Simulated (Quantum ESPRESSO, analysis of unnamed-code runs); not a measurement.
**MgO (Fm-3m):V_O, the line between charges +2/+1 (Quantum ESPRESSO)**

How strongly does a change of charge (+2/+1) at V_O couple to the lattice of MgO (Fm-3m)? Model: a cell of 54 host atoms with 1 O taken out.

Method: Quantum ESPRESSO plane-wave DFT, LDA, GBRV 1.5 LDA potentials; two charge states of a defect supercell and the line between their minima, in Quantum ESPRESSO 7.5.

## 1. Starting point

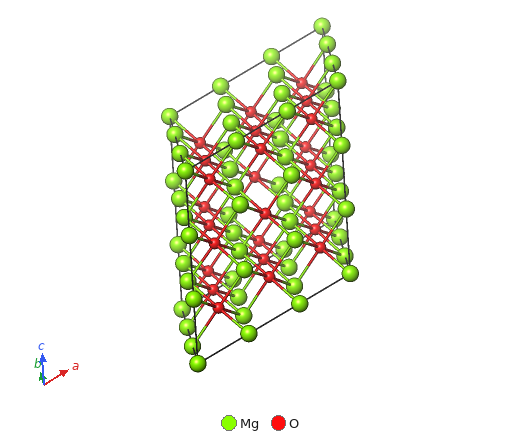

The starting structure, seen slightly off an axis (magnesium green, oxygen red). Bonds to atoms that aren't drawn are left out. Some periodic images of atoms are drawn too.

The cell holds 53 atoms: 27 Mg and 26 O. Cell: a = 8.828 Å, b = 8.828 Å, c = 8.828 Å, α = 60.0°, β = 60.0°, γ = 60.0°. It derives from MgO. Nearest the centre at fractional (0.500, 0.500, 0.500): Mg34 at 2.05 Å, Mg44 at 2.07 Å, Mg46 at 2.08 Å, Mg32 at 2.08 Å, Mg50 at 2.08 Å, Mg28 at 2.08 Å, O33 at 2.91 Å, O16 at 2.92 Å. The cell carries charge +2.

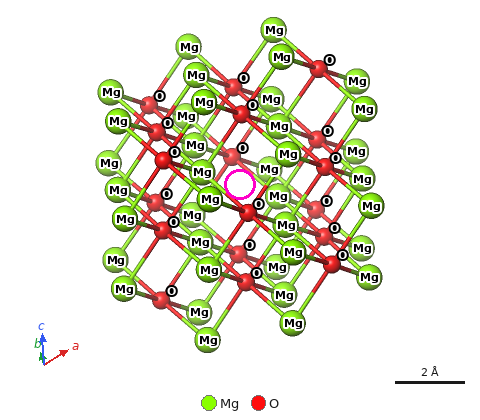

The atoms within 5 Å of the centre. A ring marks the centre wherever it is empty.

The host's cell was relaxed beforehand at this level; the supercell's shortest repeat is 8.8 Å, and it is sampled at the zone centre.

## 2. Relaxation at charge +2

Each charge is relaxed from slightly displaced atoms, without symmetry and at a held total moment; a net charge is offset by a uniform background.

The input, pw.in:

```
&CONTROL
  calculation = 'relax'
  prefix = 'pwscf'
  outdir = './tmp'
  pseudo_dir = './pseudo'
  tprnfor = .true.
  disk_io = 'low'
  nstep = 90
  forc_conv_thr = 0.00047
  etot_conv_thr = 0.0001
/
&SYSTEM
  ibrav = 0
  nat = 53
  ntyp = 2
  ecutwfc = 45
  ecutrho = 360
  nbnd = 220
  occupations = 'smearing'
  smearing = 'fd'
  degauss = 0.00073499
  tot_charge = 2
  nosym = .true.
/
&ELECTRONS
  conv_thr = 5d-08
  electron_maxstep = 100
  mixing_beta = 0.5
/
&IONS
  ion_dynamics = 'bfgs'
/
ATOMIC_SPECIES
Mg    24.3050 mg_lda_v1.4.uspp.F.UPF
O     15.9990 o_lda_v1.2.uspp.F.UPF
CELL_PARAMETERS angstrom
   0.0000000000    6.2421889378    6.2421889378
   6.2421889378    0.0000000000    6.2421889378
   6.2421889378    6.2421889378    0.0000000000
ATOMIC_POSITIONS crystal
Mg     0.0000280881   -0.0006868423    0.0006897983
O      0.1659989616    0.1649514419    0.1662417964
Mg     0.0009466212   -0.0021293950    0.3356072537
O      0.1684295146    0.1657614194    0.4994142441
Mg    -0.0012797603    0.0012094681    0.6657105093
O      0.1636663568    0.1685673244    0.8331034914
Mg    -0.0014779071    0.3303855452   -0.0016208562
O      0.1657522146    0.5015663012    0.1645354408
Mg    -0.0034368253    0.3307223770    0.3363209630
O      0.1673917740    0.4995471745    0.4991583447
Mg     0.0000887470    0.3308932018    0.6654298770
O      0.1679429031    0.4967832552    0.8346064397
Mg     0.0004004739    0.6648637991    0.0017247178
O      0.1670102335    0.8331430343    0.1665885455
Mg     0.0031960177    0.6667359060    0.3303202809
O      0.1697015172    0.8305852909    0.4990302488
Mg     0.0040900877    0.6644082915    0.6673835864
O      0.1688900390    0.8324957479    0.8312890237
Mg     0.3343007525   -0.0011272605    0.0006736164
O      0.5001148789    0.1649281692    0.1700085622
Mg     0.3326855104    0.0009536494    0.3328678267
O      0.5004946546    0.1657005526    0.4981132819
Mg     0.3320392324   -0.0018863406    0.6707127397
O      0.4993381240    0.1625407515    0.8355497203
Mg     0.3352832478    0.3344040299   -0.0021836952
O      0.4983356881    0.5007786228    0.1675446836
Mg     0.3349501939    0.3306879275    0.3353775188
Mg     0.3339767363    0.3323997186    0.6668705364
O      0.4988846408    0.5010876731    0.8317715856
Mg     0.3360520882    0.6655172856    0.0000834540
O      0.5004237156    0.8320929101    0.1678490728
Mg     0.3327636491    0.6686382206    0.3338900424
O      0.4999391670    0.8293374065    0.5008939063
Mg     0.3343316904    0.6635057807    0.6649366507
O      0.5015006522    0.8298340476    0.8372268384
Mg     0.6682554853   -0.0004041061   -0.0010952323
O      0.8341418702    0.1675461505    0.1653632785
Mg     0.6647048972    0.0017714965    0.3328111765
O      0.8323361683    0.1682882259    0.4984632351
Mg     0.6690970270   -0.0019671913    0.6665721858
O      0.8323734000    0.1673415802    0.8328730236
Mg     0.6681435267    0.3327283785   -0.0041956359
O      0.8348100738    0.4943273841    0.1672243292
Mg     0.6656775371    0.3361943809    0.3322907308
O      0.8328303398    0.5035047019    0.4968099742
Mg     0.6645262777    0.3348155006    0.6686489263
O      0.8336737204    0.5022995204    0.8306496521
Mg     0.6663042999    0.6651227396    0.0002393560
O      0.8340607431    0.8356266651    0.1628688792
Mg     0.6680283690    0.6653369834    0.3342927437
O      0.8331020289    0.8322184007    0.4994462787
Mg     0.6658458637    0.6667667568    0.6665857023
O      0.8360076191    0.8346337531    0.8287201942
K_POINTS gamma
```

On the command line:

```
$ OMP_NUM_THREADS=1 mpirun -n 4 pw.x -in pw.in > pw.out
```

Output:

```text
[shortened: banners, details of potentials and solvers, and blank lines are left out]
     gamma-point specific algorithms are used
     one sub-group per band group will be used
     scalapack distributed-memory algorithm (size of sub-group:  2*  2 procs)
     bravais-lattice index     =            0
     lattice parameter (alat)  =      16.6821  a.u.
     unit-cell volume          =    3282.7463 (a.u.)^3
     number of atoms/cell      =           53
     number of atomic types    =            2
     number of electrons       =       424.00
     number of Kohn-Sham states=          220
     kinetic-energy cutoff     =      45.0000  Ry
     charge density cutoff     =     360.0000  Ry
     scf convergence threshold =      5.0E-08
     mixing beta               =       0.5000
     number of iterations used =            8  plain     mixing
     energy convergence thresh.=      1.0E-04
     force convergence thresh. =      4.7E-04
     Exchange-correlation= SLA  PZ   NOGX NOGC
                           (   1   1   0   0   0   0   0)
     nstep                     =           90
     crystal axes: (cart. coord. in units of alat)
               a(1) = (   0.000000   0.707107   0.707107 )
               a(2) = (   0.707107   0.000000   0.707107 )
               a(3) = (   0.707107   0.707107   0.000000 )
     PseudoPot. # 1 for Mg read from file:
     mg_lda_v1.4.uspp.F.UPF
     Pseudo is Ultrasoft, Zval = 10.0
[...]
PseudoPot. # 2 for O  read from file:
     o_lda_v1.2.uspp.F.UPF
     Pseudo is Ultrasoft + core correction, Zval =  6.0
[...]
atomic species   valence    mass     pseudopotential
     Mg               10.00    24.30500     Mg( 1.00)
     O                 6.00    15.99900     O ( 1.00)
     No symmetry found
     site n.     atom                  positions (alat units)
         1        Mg     tau(   1) = (   0.0000021   0.0005076  -0.0004658  )
         2        O      tau(   2) = (   0.2341890   0.2349297   0.2340173  )
         3        Mg     tau(   3) = (   0.2358045   0.2379795  -0.0008363  )
         4        O      tau(   4) = (   0.4703502   0.4722369   0.2363087  )
[...]
number of k points=     1  Fermi-Dirac smearing, width (Ry)=  0.0007
                       cart. coord. in units 2pi/alat
        k(    1) = (   0.0000000   0.0000000   0.0000000), wk =   2.0000000
     Dense  grid:   189552 G-vectors     FFT dimensions: ( 108, 108, 108)
     Smooth grid:    66966 G-vectors     FFT dimensions: (  72,  72,  72)
     Check: negative core charge=   -0.000002
     starting charge     417.8945, renormalised to     424.0000
     Self-consistent Calculation
     iteration #  1     ecut=    45.00 Ry     beta= 0.50
     total energy              =   -4220.88627747 Ry
     estimated scf accuracy    <      10.78972120 Ry
     iteration #  2     ecut=    45.00 Ry     beta= 0.50
     total energy              =   -4223.70721417 Ry
     estimated scf accuracy    <       3.74785912 Ry
     iteration #  3     ecut=    45.00 Ry     beta= 0.50
     total energy              =   -4224.33076643 Ry
     estimated scf accuracy    <       0.53859166 Ry
[...]
[... 68 further cycles ...]
[...]
estimated scf accuracy    <       0.00000014 Ry
     iteration #  4     ecut=    45.00 Ry     beta= 0.50
     total energy              =   -4224.53366195 Ry
     estimated scf accuracy    <       0.00000002 Ry
     iteration #  5     ecut=    45.00 Ry     beta= 0.50
     total energy              =   -4224.53366195 Ry
     estimated scf accuracy    <          1.6E-09 Ry
     iteration #  6     ecut=    45.00 Ry     beta= 0.50
     End of self-consistent calculation
          k = 0.0000 0.0000 0.0000 (  8313 PWs)   bands (ev):
   -63.7842 -63.7829 -63.7822 -63.7820 -63.7815 -63.7805 -63.5176 -63.5146
   -63.5140 -63.5139 -63.5136 -63.5131 -63.5127 -63.5118 -63.5110 -63.5100
   -63.5097 -63.5091 -63.3270 -63.3269 -63.3235 -63.3231 -63.3230 -63.3230
   -63.3229 -63.3224 -63.0428 -31.3178 -31.3106 -31.3097 -31.3092 -31.3059
[...]
the Fermi energy is     8.2234 ev
!    total energy              =   -4224.53366195 Ry
     estimated scf accuracy    <          9.0E-11 Ry
     smearing contrib. (-TS)   =       0.00000000 Ry
     internal energy E=F+TS    =   -4224.53366195 Ry
     The total energy is F=E-TS. E is the sum of the following terms:
     one-electron contribution =   -2377.02291382 Ry
     hartree contribution      =    1311.19401665 Ry
     xc contribution           =    -637.21629510 Ry
     ewald contribution        =   -2521.48846968 Ry
     convergence has been achieved in   6 iterations
     Forces acting on atoms (cartesian axes, Ry/au):
     atom    1 type  1   force =    -0.00007659    0.00011049   -0.00006184
     atom    2 type  2   force =    -0.00016222    0.00006423    0.00012929
     atom    3 type  1   force =     0.00018445    0.00033933   -0.00006673
     atom    4 type  2   force =    -0.00005434   -0.00005461    0.00003470
[...]
Total force =     0.002537     Total SCF correction =     0.000026
     Energy error            =      2.1E-05 Ry
     Gradient error          =      5.6E-04 Ry/Bohr
     number of scf cycles    =  11
     number of bfgs steps    =  10
     energy             old  =   -4224.5336405782 Ry
     energy             new  =   -4224.5336619508 Ry
     CASE: energy            _new < energy            _old
     new trust radius        =       0.0019802741 bohr
     new conv_thr            =       0.0000000005 Ry
ATOMIC_POSITIONS (crystal)
Mg               0.0003068483       -0.0006117857       -0.0003001692
O                0.1665369709        0.1656813350        0.1661556336
Mg               0.0002478628       -0.0005393681        0.3320522845
O                0.1665625439        0.1656889885        0.5008083503
[...]
Check: negative core charge=   -0.000002
     Self-consistent Calculation
     iteration #  1     ecut=    45.00 Ry     beta= 0.50
     total energy              =   -4224.53366907 Ry
     estimated scf accuracy    <       0.00000362 Ry
     iteration #  2     ecut=    45.00 Ry     beta= 0.50
     total energy              =   -4224.53366963 Ry
     estimated scf accuracy    <       0.00000034 Ry
     iteration #  3     ecut=    45.00 Ry     beta= 0.50
     total energy              =   -4224.53366967 Ry
     estimated scf accuracy    <       0.00000004 Ry
     iteration #  4     ecut=    45.00 Ry     beta= 0.50
     total energy              =   -4224.53366967 Ry
     estimated scf accuracy    <          5.3E-09 Ry
     iteration #  5     ecut=    45.00 Ry     beta= 0.50
     total energy              =   -4224.53366967 Ry
     estimated scf accuracy    <          7.7E-10 Ry
     iteration #  6     ecut=    45.00 Ry     beta= 0.50
     End of self-consistent calculation
          k = 0.0000 0.0000 0.0000 (  8313 PWs)   bands (ev):
   -63.7821 -63.7810 -63.7807 -63.7804 -63.7796 -63.7793 -63.5176 -63.5143
   -63.5140 -63.5138 -63.5136 -63.5135 -63.5132 -63.5118 -63.5114 -63.5101
   -63.5099 -63.5095 -63.3286 -63.3285 -63.3248 -63.3247 -63.3246 -63.3246
   -63.3245 -63.3243 -63.0394 -31.3161 -31.3083 -31.3082 -31.3079 -31.3040
[...]
the Fermi energy is     8.2220 ev
!    total energy              =   -4224.53366967 Ry
     estimated scf accuracy    <          7.6E-11 Ry
     smearing contrib. (-TS)   =       0.00000000 Ry
     internal energy E=F+TS    =   -4224.53366967 Ry
     The total energy is F=E-TS. E is the sum of the following terms:
     one-electron contribution =   -2376.91127490 Ry
     hartree contribution      =    1311.13827732 Ry
     xc contribution           =    -637.21582761 Ry
     ewald contribution        =   -2521.54484448 Ry
     convergence has been achieved in   6 iterations
     Forces acting on atoms (cartesian axes, Ry/au):
     atom    1 type  1   force =    -0.00003760    0.00004936   -0.00006139
     atom    2 type  2   force =    -0.00003268    0.00012528    0.00018583
     atom    3 type  1   force =     0.00005084    0.00024388   -0.00009024
     atom    4 type  2   force =    -0.00016819   -0.00011143    0.00014052
[...]
Total force =     0.001679     Total SCF correction =     0.000015
     Energy error            =      7.7E-06 Ry
     Gradient error          =      3.2E-04 Ry/Bohr
     bfgs converged in  12 scf cycles and  11 bfgs steps
     (criteria: energy <  1.0E-04 Ry, force <  4.7E-04 Ry/Bohr)
     End of BFGS Geometry Optimization
     Final energy             =   -4224.5336696731 Ry
Begin final coordinates
ATOMIC_POSITIONS (crystal)
Mg               0.0003068483       -0.0006117857       -0.0003001692
O                0.1665369709        0.1656813350        0.1661556336
Mg               0.0002478628       -0.0005393681        0.3320522845
O                0.1665625439        0.1656889885        0.5008083503
[...]
End final coordinates
   JOB DONE.
```

Wall time 3.7 min (4 MPI ranks of Arm Neoverse V1, shared host); peak memory 1.4 GiB.

Step by step:

| step | energy less that of the first step (eV) |
| --- | --- |
| 0 | 0.0000 |
| 1 | -1.4402 |
| 2 | -2.2744 |
| 3 | -2.4883 |
| 4 | -2.5378 |
| 5 | -2.5543 |
| 6 | -2.5563 |
| 7 | -2.5578 |
| 8 | -2.5584 |
| 9 | -2.5588 |
| 10 | -2.5591 |
| 11 | -2.5592 |

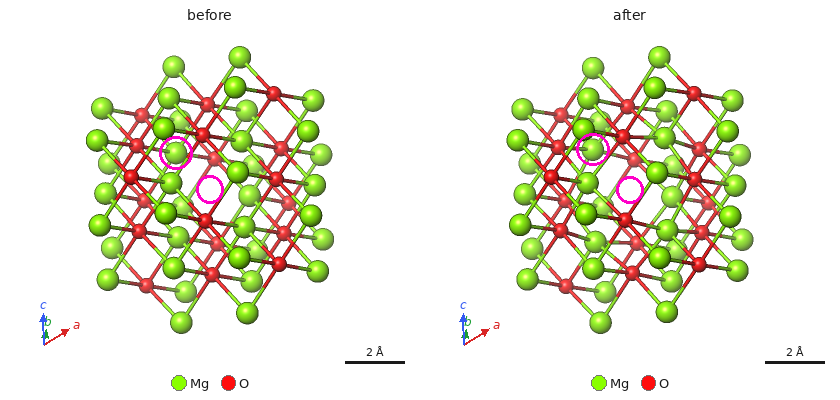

Before and after: the atoms that start within 5 Å of the centre. Mg34, which moves most, is ringed if it is among them. A ring with no atom in it marks the empty centre.

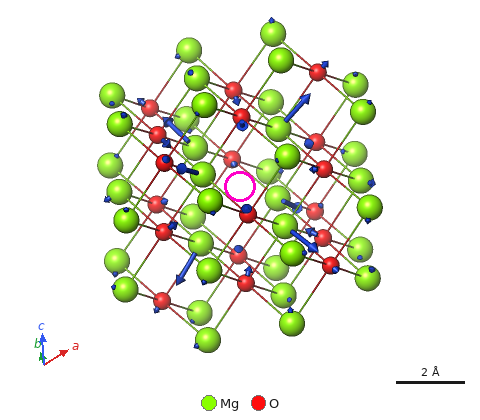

Displacements in the relaxation near the centre, exaggerated; the longest in the cell stands for 0.21 Å. A ring marks the centre wherever it is empty.

The atoms that moved most (Å):

| atom | dx | dy | dz | length |
| --- | --- | --- | --- | --- |
| Mg34 | 0.207 | 0.006 | 0.011 | 0.207 |
| Mg44 | -0.199 | 0.012 | -0.014 | 0.200 |
| Mg46 | -0.027 | 0.183 | 0.002 | 0.185 |
| Mg28 | -0.001 | -0.004 | -0.183 | 0.183 |
| Mg32 | -0.021 | -0.181 | -0.011 | 0.183 |
| Mg50 | -0.004 | -0.014 | 0.180 | 0.181 |
| O24 | 0.006 | -0.050 | 0.068 | 0.084 |
| O43 | 0.067 | -0.013 | -0.016 | 0.070 |

Levels next to the filling edge at the end (bands from 1, the run's own zero):

| spin | band | energy (eV) | filled by count |
| --- | --- | --- | --- |
| both | 208 | 7.410 | yes |
| both | 209 | 7.410 | yes |
| both | 210 | 7.807 | yes |
| both | 211 | 7.807 | yes |
| both | 212 | 7.807 | yes |
| both | 213 | 10.044 | no |
| both | 214 | 13.407 | no |
| both | 215 | 15.059 | no |
| both | 216 | 15.060 | no |
| both | 217 | 15.062 | no |

From the first step to the last the energy fell by 2.559 eV, and the largest move was 0.21 Å (Mg34).

(Part 1 of 2 ends here.)

[Logs are printed without paths, hosts, clocks, repeated set-up lines and the standing remarks that a program may print on its own settings, such as how far it seeks lower states.]

[Hosts, paths, dates, database ids (printed as entryN), source tags and the programs' standing remarks are cut or masked in the printed files.]
